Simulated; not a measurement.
# BSi₂H+ (doublet): one geometry, many settings

Aim: run BSi₂H+ (doublet) at one geometry under a spread of methods and options, and see what each costs and gives.

Method: the settings change from run to run; program: unnamed code, Gaussian basis.

25 further runs of the same task are left out: 9 that didn't finish, 16 set aside as unsound or not needed. Runs told in other sessions of the task aren't counted.

### Step 1. What is computed

The geometry is a PBE0/def2-TZVP stationary point (not a proven minimum) of the parent state, kept for this charge and spin.

4 atoms, charge 1, spin multiplicity 2.

Atoms are counted from 1 here; the program's logs count them from 0.

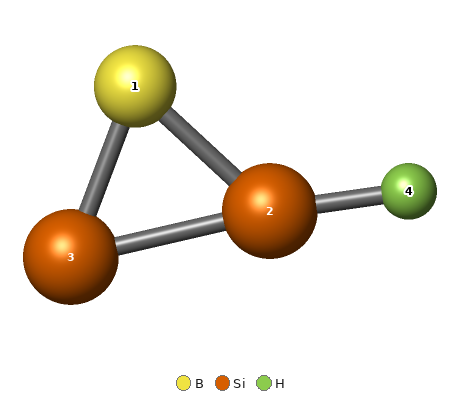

The geometry (boron yellow, silicon orange, hydrogen green); atoms are numbered from 1 in the order of the file.

As a file:

```xyz
4
BHSi2
B     0.0000   -1.3589   -0.0904
Si    0.0000    0.2188    1.0569
Si    0.0000    0.2937   -1.1134
H     0.0000    0.2954    2.5460
```

### Step 2. CISD/cc-pVDZ

Input file in.yaml:

```yaml
crystal:
  periodic: [false, false, false]
  atoms:
    - {symbol: B, position_ang: [0.000000, -1.358854, -0.090412]}
    - {symbol: Si, position_ang: [0.000000, 0.218790, 1.056852]}
    - {symbol: Si, position_ang: [0.000000, 0.293674, -1.113422]}
    - {symbol: H, position_ang: [0.000000, 0.295418, 2.546020]}
basis:
  gaussian: {orbitals: cc-pVDZ}
total_charge: 1
magnetization: {spin_polarized: false, initial_magnetization: 1}
correlation: {active_space: {ras: {orbitals: [5, 1, 38], electrons: 11, max_holes: 2, max_particles: 2}, fixed_orbitals: true}}
scf: {lower_state_search: off}
```

The run is started by

```
$ dft run in.yaml --threads 1 --pin off --events-out ev --progress --plain --max-ram 2393MiB
```

Log:

```text
Functional definition: HF
  name "HF"
  cite "Fock, Z. Phys. 61, 126 (1930) doi:10.1007/BF01340294"
  parent pbe
  exchange = exact_x
  correlation = 0
these checks for a lower state are left out or cut short: stability, starts, cluster_reference, orbital_swaps, neighbouring_geometries, increment
545 factors; integrals over basis functions are off by at most 1.2e-3 eV
mean field evaluation 1: about -16398.5121 eV, gradient 1.3e1 eV
mean field evaluation 2: about -16398.6106 eV, gradient 1.3e1 eV
mean field evaluation 4: about -16399.4560 eV, gradient 3.3e0 eV
mean field evaluation 8: about -16399.5209 eV, gradient 3.0e-1 eV
mean field evaluation 16: about -16399.5257 eV, gradient 2.1e-6 eV
mean field -16399.52568586 eV, -602.6714529575 hartree, gradient 2.3e-6 eV, S^2 0.750000; 0 other end points of the search recorded, 0 dependent functions left out
reference -16399.52568586 eV, -602.6714529575 hartree; 17, 16 occupied and 38, 39 virtual orbitals, 545 factors
state -16406.02693923 eV, -602.9103696121 hartree
Total energy: -16406.02693923 eV, -602.9103696121 hartree
Checks for a lower state left out: stability, starts, cluster_reference, orbital_swaps, neighbouring_geometries, increment
```

Run time: 3.3 s. Hardware: 1 thread of Arm Neoverse V1, shared host.

From the report: 49,580 determinants.

### Step 3. HF (UHF)/6-31G

Input file in.yaml:

```yaml
crystal:
  periodic: [false, false, false]
  atoms:
    - {symbol: B, position_ang: [0.000000, -1.358854, -0.090412]}
    - {symbol: Si, position_ang: [0.000000, 0.218790, 1.056852]}
    - {symbol: Si, position_ang: [0.000000, 0.293674, -1.113422]}
    - {symbol: H, position_ang: [0.000000, 0.295418, 2.546020]}
basis:
  gaussian: {orbitals: 6-31G, fitting: {mean_field: def2-universal-jkfit}}
total_charge: 1
magnetization: {spin_polarized: true, initial_magnetization: 1}
hamiltonian: {xc: hf}
output: {forces: true, orbitals: {seedname: orbitals}}
```

Same command.

Log (excerpt; [...] marks lines left out):

```text
Functional definition: HF
  name "HF"
  cite "Fock, Z. Phys. 61, 126 (1930) doi:10.1007/BF01340294"
  parent pbe
[...]
349 factors; integrals over basis functions are off by at most 7.3e-2 eV
[...]
mean field -16396.84465285 eV, -602.5729268119 hartree, gradient 8.7e-6 eV, S^2 1.101152; 6 other end points of the search recorded, 0 dependent functions left out
[...]
reference -16396.84465285 eV, -602.5729268119 hartree; 17, 16 occupied and 20, 21 virtual orbitals, 349 factors
Total energy: -16396.84465285 eV, -602.5729268119 hartree
Atom 0 at     0.000000    -1.358854    -0.090412 Å, force     0.000000    -0.005377    -0.790225 eV/Å
Atom 1 at     0.000000     0.218790     1.056852 Å, force    -0.000000    -0.148603     3.375602 eV/Å
Atom 2 at     0.000000     0.293674    -1.113422 Å, force    -0.000000    -0.223255    -2.226057 eV/Å
Atom 3 at     0.000000     0.295418     2.546020 Å, force     0.000000     0.377235    -0.359319 eV/Å
Dipole moment:     0.000000     0.097927     0.013079 e Å
```

Wall time 1.8 s (1 thread of Arm Neoverse V1, shared host).

From the report: ⟨S²⟩ of the determinant 1.101 (pure doublet: 0.75).

### Step 4. BCCD(T)/STO-3G

Input file in.yaml:

```yaml
crystal:
  periodic: [false, false, false]
  atoms:
    - {symbol: B, position_ang: [0.000000, -1.358854, -0.090412]}
    - {symbol: Si, position_ang: [0.000000, 0.218790, 1.056852]}
    - {symbol: Si, position_ang: [0.000000, 0.293674, -1.113422]}
    - {symbol: H, position_ang: [0.000000, 0.295418, 2.546020]}
basis:
  gaussian: {orbitals: STO-3G}
total_charge: 1
magnetization: {spin_polarized: false, initial_magnetization: 1}
hamiltonian: {xc: {name: r2SCAN}}
correlation: {method: bccd_t, electrons: outside_noble_gas}
scf: {omitted_lower_state_checks: [cluster_reference]}
```

Launched as before.

Log (excerpt; [...] marks lines left out):

```text
Functional definition: r2SCAN
  name "r2SCAN"
  cite "Furness, Kaplan, Ning, Perdew & Sun, J. Phys. Chem. Lett. 11, 8208 (2020) doi:10.1021/acs.jpclett.0c02405"
  cite "Furness, Kaplan, Ning, Perdew & Sun, J. Phys. Chem. Lett. 11, 9248 (2020) doi:10.1021/acs.jpclett.0c03077"
  parent r2scan
[...]
268 factors; integrals over basis functions are off by at most 7.3e-5 eV
[...]
mean field -16243.24962709 eV, -596.9284137254 hartree, gradient 1.5e-6 eV, S^2 0.750000; 4 other end points of the search recorded, 0 dependent functions left out
11 core orbitals not correlated: weight in the atoms' cores, before any rotation towards them, 0.999 or more for the frozen orbitals, at most 0.000 for the correlated occupied ones
reference -16210.55939525 eV, -595.7270698635 hartree; 6, 5 occupied and 7, 8 virtual orbitals, 268 factors
second order -4.87779172 eV of doubles, -0.23705718 eV of singles
cycle   1  -4.77938317 eV  change    3.4e-1 eV  update   1.3e-1
[...]
cycle  18  -5.30658144 eV  change   -1.0e-5 eV  update   5.8e-6
perturbative correction -0.40074497 eV, -0.0147271059 hartree
Total energy: -16216.26672165 eV, -595.9368102404 hartree
Checks for a lower state left out: cluster_reference
```

Wall time 5 s (1 thread of Arm Neoverse V1, shared host).

From the report: correlation -5.7073 eV; largest double amplitude 0.12.

### Step 5. MP2 on UHF/STO-3G

in.yaml, as its differences from that of step 4:

```diff
@@ -10,5 +10,4 @@
 total_charge: 1
-magnetization: {spin_polarized: false, initial_magnetization: 1}
-hamiltonian: {xc: {name: r2SCAN}}
-correlation: {method: bccd_t, electrons: outside_noble_gas}
-scf: {omitted_lower_state_checks: [cluster_reference]}
+magnetization: {spin_polarized: true, initial_magnetization: 1}
+correlation: {method: mp2, electrons: outside_noble_gas}
+output: {forces: true}
```

Launched as before.

Log (excerpt; [...] marks lines left out):

```text
Functional definition: HF
  name "HF"
  cite "Fock, Z. Phys. 61, 126 (1930) doi:10.1007/BF01340294"
  parent pbe
[...]
268 factors; integrals over basis functions are off by at most 7.3e-5 eV
[...]
mean field -16211.52917608 eV, -595.7627086516 hartree, gradient 1.5e-6 eV, S^2 1.620980; 22 other end points of the search recorded, 0 dependent functions left out
11 core orbitals not correlated: weight in the atoms' cores, before any rotation towards them, 0.999 or more for the frozen orbitals, at most 0.000 for the correlated occupied ones
reference -16211.52917608 eV, -595.7627086516 hartree; 6, 5 occupied and 7, 8 virtual orbitals, 268 factors
second order -2.87019374 eV of doubles, -0.00000000 eV of singles
[...]
WARN: the results are in doubt because the forces break the atoms' symmetry
Total energy: -16214.39936982 eV, -595.8681863261 hartree
Atom 0 at     0.000000    -1.358854    -0.090412 Å, force     0.011872     3.900571    -0.299102 eV/Å
Atom 1 at     0.000000     0.218790     1.056852 Å, force    -0.258651    -2.261471    -0.732442 eV/Å
Atom 2 at     0.000000     0.293674    -1.113422 Å, force     0.096703    -2.039486     1.976141 eV/Å
Atom 3 at     0.000000     0.295418     2.546020 Å, force     0.150075     0.400387    -0.944597 eV/Å
Dipole moment:    -0.025412     0.100906    -0.076897 e Å
In doubt: the forces break the atoms' symmetry
```

Run time: 2 s. Hardware: 1 thread of Arm Neoverse V1, shared host.

From the report: ⟨S²⟩ of the determinant 1.621 (pure doublet: 0.75). The determinant of MP2 (⟨S²⟩ 1.62) is far from a pure spin state, so its energy mixes those of several spin states; that is harmless only where they are near-degenerate. The program marks this result as in doubt; its last lines say why.

### Step 6. BCCD on ROHF/cc-pVDZ

in.yaml, as its differences from that of step 5:

```diff
@@ -8,6 +8,6 @@
 basis:
-  gaussian: {orbitals: STO-3G}
+  gaussian: {orbitals: cc-pVDZ}
 total_charge: 1
-magnetization: {spin_polarized: true, initial_magnetization: 1}
-correlation: {method: mp2, electrons: outside_noble_gas}
+magnetization: {spin_polarized: false, initial_magnetization: 1}
+correlation: {method: bccd, electrons: outside_noble_gas}
 output: {forces: true}
```

The command is unchanged.

Log (excerpt; [...] marks lines left out):

```text
Functional definition: HF
  name "HF"
  cite "Fock, Z. Phys. 61, 126 (1930) doi:10.1007/BF01340294"
  parent pbe
[...]
545 factors; integrals over basis functions are off by at most 1.2e-3 eV
[...]
mean field -16399.52568586 eV, -602.6714529575 hartree, gradient 2.3e-6 eV, S^2 0.750000; 13 other end points of the search recorded, 0 dependent functions left out
[...]
determinant -16399.52568586 eV, -602.6714529575 hartree, with singles and doubles -16406.84950782 eV, -602.9405984505 hartree
determinant -16398.55262497 eV, -602.6356936294 hartree, with singles and doubles -16405.41370178 eV, -602.8878335516 hartree
determinant -16396.97280143 eV, -602.5776361851 hartree, with singles and doubles -16403.34575153 eV, -602.8118377816 hartree
determinant -16396.44496210 eV, -602.5582384475 hartree, with singles and doubles -16403.87830366 eV, -602.8314087114 hartree
11 core orbitals not correlated: weight in the atoms' cores, before any rotation towards them, 1.000 or more for the frozen orbitals, at most 0.000 for the correlated occupied ones
reference -16399.52568586 eV, -602.6714529575 hartree; 6, 5 occupied and 38, 39 virtual orbitals, 545 factors
second order -6.53333369 eV of doubles, -0.11447555 eV of singles
cycle   1  -7.30497669 eV  change    1.9e-2 eV  update   2.2e-2
[...]
cycle  22  -7.32434548 eV  change   -9.2e-8 eV  update   1.9e-7
WARN: the results are in doubt because among natural orbitals full CI differs from the method by -0.089 eV
[...]
Total energy: -16406.85003134 eV, -602.9406176894 hartree
Atom 0 at     0.000000    -1.358854    -0.090412 Å, force     0.000000     0.954287    -0.212892 eV/Å
Atom 1 at     0.000000     0.218790     1.056852 Å, force     0.000000    -1.167048     2.109895 eV/Å
Atom 2 at     0.000000     0.293674    -1.113422 Å, force     0.000000    -0.265519    -1.816170 eV/Å
Atom 3 at     0.000000     0.295418     2.546020 Å, force     0.000000     0.478281    -0.080834 eV/Å
Dipole moment:    -0.000000     0.085380     0.141944 e Å
In doubt: among natural orbitals full CI differs from the method by -0.089 eV
```

Run time: 19 s. Hardware: 1 thread of Arm Neoverse V1, shared host.

From the report: correlation -7.3243 eV; largest double amplitude 0.08. The program marks this result as in doubt; its last lines say why.

### Step 7. CASSCF(7,6)/6-31G

in.yaml, as its differences from that of step 6:

```diff
@@ -8,6 +8,7 @@
 basis:
-  gaussian: {orbitals: cc-pVDZ}
+  gaussian: {orbitals: 6-31G}
 total_charge: 1
 magnetization: {spin_polarized: false, initial_magnetization: 1}
-correlation: {method: bccd, electrons: outside_noble_gas}
-output: {forces: true}
+correlation: {active_space: {window: {electrons: 7, orbitals: 6}, states: [{multiplicity: 2, weights: [1, 1]}], root: 1}}
+accuracy: high
+scf: {lower_state_search: full}
```

Same command.

Log (excerpt; [...] marks lines left out):

```text
Functional definition: HF
  name "HF"
  cite "Fock, Z. Phys. 61, 126 (1930) doi:10.1007/BF01340294"
  parent pbe
[...]
844 factors; integrals over basis functions are off by at most 3.1e-9 eV
[...]
mean field -16396.54804718 eV, -602.5620267545 hartree, gradient 6.2e-8 eV, S^2 0.750000; 16 other end points of the search recorded, 0 dependent functions left out
reference -16396.54804718 eV, -602.5620267545 hartree; 17, 16 occupied and 20, 21 virtual orbitals, 844 factors
state -16397.88790253 eV, -602.6112655302 hartree
state -16397.24534641 eV, -602.5876520286 hartree
Total energy: -16397.24534641 eV, -602.5876520286 hartree
```

Wall time 5.5 s (1 thread of Arm Neoverse V1, shared host).

From the report: 300 determinants; active occupations (of the averaged states) 1.94, 1.92, 1.91, 0.58, 0.56, 0.08.

### Step 8. MP2 on UHF/cc-pVDZ

Input file in.yaml:

```yaml
crystal:
  periodic: [false, false, false]
  atoms:
    - {symbol: B, position_ang: [0.000000, -1.358854, -0.090412]}
    - {symbol: Si, position_ang: [0.000000, 0.218790, 1.056852]}
    - {symbol: Si, position_ang: [0.000000, 0.293674, -1.113422]}
    - {symbol: H, position_ang: [0.000000, 0.295418, 2.546020]}
basis:
  gaussian: {orbitals: cc-pVDZ}
total_charge: 1
magnetization: {spin_polarized: true, initial_magnetization: 1}
correlation: {method: mp2, electrons: outside_noble_gas}
accuracy: high
output: {forces: true}
```

The command is unchanged.

Log (excerpt; [...] marks lines left out):

```text
Functional definition: HF
  name "HF"
  cite "Fock, Z. Phys. 61, 126 (1930) doi:10.1007/BF01340294"
  parent pbe
[...]
1206 factors; integrals over basis functions are off by at most 3.3e-9 eV
[...]
mean field -16399.90853123 eV, -602.6855222654 hartree, gradient 6.2e-8 eV, S^2 1.210483; 19 other end points of the search recorded, 0 dependent functions left out
11 core orbitals not correlated: weight in the atoms' cores, before any rotation towards them, 1.000 or more for the frozen orbitals, at most 0.000 for the correlated occupied ones
reference -16399.90853123 eV, -602.6855222654 hartree; 6, 5 occupied and 38, 39 virtual orbitals, 1206 factors
second order -5.79003108 eV of doubles, -0.00000000 eV of singles
[...]
WARN: the results are in doubt because the forces break the atoms' symmetry
Total energy: -16405.69856230 eV, -602.8983019828 hartree
Atom 0 at     0.000000    -1.358854    -0.090412 Å, force    -0.058808     7.131070    -0.901146 eV/Å
Atom 1 at     0.000000     0.218790     1.056852 Å, force     1.280455    -4.063138     1.158645 eV/Å
Atom 2 at     0.000000     0.293674    -1.113422 Å, force    -0.478699    -3.867212     0.002989 eV/Å
Atom 3 at     0.000000     0.295418     2.546020 Å, force    -0.742949     0.799279    -0.260488 eV/Å
Dipole moment:    -0.456648     0.154255    -0.101418 e Å
In doubt: the forces break the atoms' symmetry
```

It took 13 s on 1 thread of Arm Neoverse V1, shared host.

From the report: ⟨S²⟩ of the determinant 1.210 (pure doublet: 0.75). The program marks this result as in doubt; its last lines say why.

### Step 9. CCSD on ROHF/6-31G

Input file in.yaml:

```yaml
crystal:
  periodic: [false, false, false]
  atoms:
    - {symbol: B, position_ang: [0.000000, -1.358854, -0.090412]}
    - {symbol: Si, position_ang: [0.000000, 0.218790, 1.056852]}
    - {symbol: Si, position_ang: [0.000000, 0.293674, -1.113422]}
    - {symbol: H, position_ang: [0.000000, 0.295418, 2.546020]}
basis:
  gaussian: {orbitals: 6-31G, point_charges: [{charge: -1.00, position_ang: [3.129, -0.120, 0.718]}]}
total_charge: 1
magnetization: {spin_polarized: false, initial_magnetization: 1}
correlation: {method: ccsd, electrons: all}
```

Same command.

Log (excerpt; [...] marks lines left out):

```text
Functional definition: HF
  name "HF"
  cite "Fock, Z. Phys. 61, 126 (1930) doi:10.1007/BF01340294"
  parent pbe
[...]
438 factors; integrals over basis functions are off by at most 1.8e-4 eV
[...]
mean field -16400.85997255 eV, -602.7204870891 hartree, gradient 1.7e-6 eV, S^2 0.750000; 10 other end points of the search recorded, 0 dependent functions left out
[...]
determinant -16400.85997255 eV, -602.7204870891 hartree, with singles and doubles -16406.15334237 eV, -602.9150148419 hartree
determinant -16400.22195384 eV, -602.6970403341 hartree, with singles and doubles -16404.87966737 eV, -602.8682081489 hartree
determinant -16397.52897313 eV, -602.5980751180 hartree, with singles and doubles -16402.93428398 eV, -602.7967166282 hartree
unrestricted determinant -16401.34910278 eV, -602.7384622936 hartree, S^2 1.5249
reference -16400.85997255 eV, -602.7204870891 hartree; 17, 16 occupied and 20, 21 virtual orbitals, 438 factors
second order -4.64779438 eV of doubles, -0.08235821 eV of singles
cycle   1  -5.29231529 eV  change    1.1e-3 eV  update   1.1e-2
[...]
cycle  11  -5.32063819 eV  change   -2.4e-5 eV  update   3.0e-5
WARN: the results are in doubt because among natural orbitals full CI differs from the method by -0.124 eV
Total energy: -16406.18061074 eV, -602.9160169360 hartree
In doubt: among natural orbitals full CI differs from the method by -0.124 eV
```

Wall time 8.5 s (1 thread of Arm Neoverse V1, shared host).

From the report: correlation -5.3206 eV; T1 0.039; largest double amplitude 0.09. Mind the lines of doubt at the end of the log.

### Step 10. CCSD(T) on UHF/cc-pVDZ

Input file in.yaml:

```yaml
crystal:
  periodic: [false, false, false]
  atoms:
    - {symbol: B, position_ang: [0.000000, -1.358854, -0.090412]}
    - {symbol: Si, position_ang: [0.000000, 0.218790, 1.056852]}
    - {symbol: Si, position_ang: [0.000000, 0.293674, -1.113422]}
    - {symbol: H, position_ang: [0.000000, 0.295418, 2.546020]}
basis:
  gaussian: {orbitals: cc-pVDZ}
total_charge: 1
magnetization: {spin_polarized: true, initial_magnetization: 1}
correlation: {method: ccsd_t, electrons: outside_noble_gas}
accuracy: high
scf: {lower_state_search: off}
```

Same command.

Log (excerpt; [...] marks lines left out):

```text
Functional definition: HF
  name "HF"
  cite "Fock, Z. Phys. 61, 126 (1930) doi:10.1007/BF01340294"
  parent pbe
[...]
1206 factors; integrals over basis functions are off by at most 3.3e-9 eV
[...]
mean field -16399.90727547 eV, -602.6854761172 hartree, gradient 8.3e-8 eV, S^2 1.175957; 0 other end points of the search recorded, 0 dependent functions left out
11 core orbitals not correlated: weight in the atoms' cores, before any rotation towards them, 1.000 or more for the frozen orbitals, at most 0.000 for the correlated occupied ones
reference -16399.90727547 eV, -602.6854761172 hartree; 6, 5 occupied and 38, 39 virtual orbitals, 1206 factors
second order -5.86224994 eV of doubles, -0.00000000 eV of singles
cycle   1  -6.33433932 eV  change   -4.7e-1 eV  update   1.1e-1
[...]
cycle  35  -6.96663007 eV  change  -4.2e-10 eV  update  3.5e-10
perturbative correction -0.50138555 eV, -0.0184255790 hartree
Total energy: -16407.37529109 eV, -602.9599206292 hartree
Checks for a lower state left out: stability, starts, cluster_reference, orbital_swaps, neighbouring_geometries, increment
```

It took 4.7 s on 1 thread of Arm Neoverse V1, shared host.

From the report: ⟨S²⟩ of the determinant 1.176 (pure doublet: 0.75); correlation -7.4680 eV; T1 0.064; largest double amplitude 0.07.

### Step 11. All runs side by side

 † marks a result that the program doubts.

```csv
level,correlated,functions,energy (eV),time
CISD/cc-pVDZ,outside noble gas,55,-16406.0269,3.3 s
HF (UHF)/6-31G,,37,-16396.8447,1.8 s
BCCD(T)/STO-3G (on r2SCAN orbitals),outside noble gas,24,-16216.2667,5 s
MP2 on UHF/STO-3G †,outside noble gas,24,-16214.3994,2 s
BCCD on ROHF/cc-pVDZ †,outside noble gas,55,-16406.8500,19 s
"CASSCF(7,6)/6-31G (excited root 1 of an average)",,37,-16397.2453,5.5 s
MP2 on UHF/cc-pVDZ †,outside noble gas,55,-16405.6986,13 s
CCSD on ROHF/6-31G (beside a point charge) †,all,37,-16406.1806,8.5 s
CCSD(T) on UHF/cc-pVDZ,outside noble gas,55,-16407.3753,4.7 s
```

### Step 12. What came out

| quantity | value |
| --- | --- |
| runs | 9 |
| quickest | HF (UHF)/6-31G, 1.8 s |
| slowest | BCCD on ROHF/cc-pVDZ †, 19 s |

What this shows: Total energies in different bases, with other cores or another treatment of relativity can't be set against each other. BCCD on ROHF/cc-pVDZ † took 10 times as long as HF (UHF)/6-31G; the jobs differ in more than the method.
